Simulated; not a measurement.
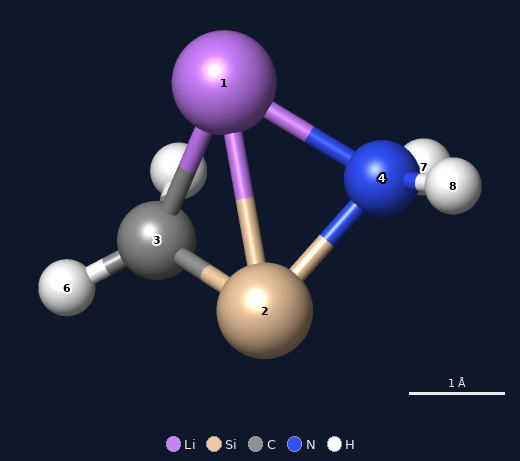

**Figure 1.** The structure as given in the input (ball-and-stick view, seen at a tilt; atoms are numbered from 1 in the order of the input). Sticks mark near contacts. Bond lengths as drawn: C–H 1.09 to 1.10 Å, C–Li 2.07 Å, C–Si 1.77 Å, H–N 1.01 to 1.02 Å, Li–N 1.95 Å, Li–Si 2.44 Å and N–Si 1.86 Å.

**CH4LiNSi: single-point calculation**

- system: CH4LiNSi
- method: RKS B3LYP-D4/def2-TZVPP

The geometry is a minimum found at another level. The geometry comes from this level: PBE0-D4/def2-TZVP.

Input file
```yaml
crystal:
  periodic: [false, false, false]
  atoms:
    - {symbol: Li, position_ang: [-0.514634, -0.072629, 1.344912]}
    - {symbol: Si, position_ang: [-0.498896, 0.697778, -0.971481]}
    - {symbol: C, position_ang: [0.772850, 1.084477, 0.201376]}
    - {symbol: N, position_ang: [-0.795281, -1.025661, -0.327392]}
    - {symbol: H, position_ang: [1.435054, 0.373265, 0.725005]}
    - {symbol: H, position_ang: [1.203313, 2.082741, 0.205839]}
    - {symbol: H, position_ang: [-0.005289, -1.656374, -0.439311]}
    - {symbol: H, position_ang: [-1.597106, -1.483597, -0.738958]}
basis:
  gaussian: {orbitals: def2-TZVPP}
hamiltonian: {xc: {name: B3LYP}, dispersion: d4}
```

Hardware: 2 threads of Intel Xeon, 31 GiB of memory available, shared host.

Launched with:
```bash
dft run in.yaml --threads 2 --pin off --events-out ev --progress --plain --max-ram 4352MiB
```

What the program printed
```
Functional definition: B3LYP
  name "B3LYP"
  cite "Stephens, Devlin, Chabalowski & Frisch, J. Phys. Chem. 98, 11623 (1994) doi:10.1021/j100096a001"
  cite "Becke, Phys. Rev. A 38, 3098 (1988) doi:10.1103/PhysRevA.38.3098"
  cite "Lee, Yang & Parr, Phys. Rev. B 37, 785 (1988) doi:10.1103/PhysRevB.37.785"
  cite "Vosko, Wilk & Nusair, Can. J. Phys. 58, 1200 (1980) doi:10.1139/p80-159"
  parameter a0 = 0.2
  parameter ax = 0.72
  parameter ac = 0.81
  exchange = (1 - a0 - ax)*slater_x + ax*b88_x + a0*exact_x
  correlation = (1 - ac)*vwn_rpa_c + ac*lyp_c
1007 factors; their error is unknown
mean field evaluation 1: about -10658.2926 eV, gradient 9.2e1 eV
mean field evaluation 2: about -10610.6038 eV, gradient 1.5e2 eV
mean field evaluation 4: about -10676.6957 eV, gradient 7.7e0 eV
mean field evaluation 8: about -10676.8750 eV, gradient 2.5e-1 eV
mean field evaluation 16: about -10676.8849 eV, gradient 9.0e-5 eV
mean field -10676.88491769 eV, -392.3682836727 hartree, gradient 1.1e-5 eV, S^2 0.000000; 0 other end points of the search recorded, 0 dependent functions left out
reference -10676.88518721 eV, -392.3682935773 hartree; 17, 17 occupied and 162, 162 virtual orbitals, 1007 factors
Total energy: -10677.14897871 eV, -392.3779877361 hartree
```

Results in brief

```tsv
quantity	value
outcome	converged
total energy	−10677.1490 eV
mean-field energy	−10676.8852 eV
dispersion energy	−0.2638 eV
SCF solution under orbital rotations	stable
wall time	1.9 s (CPU time 3.6 s)
peak memory	0.37 GiB
```
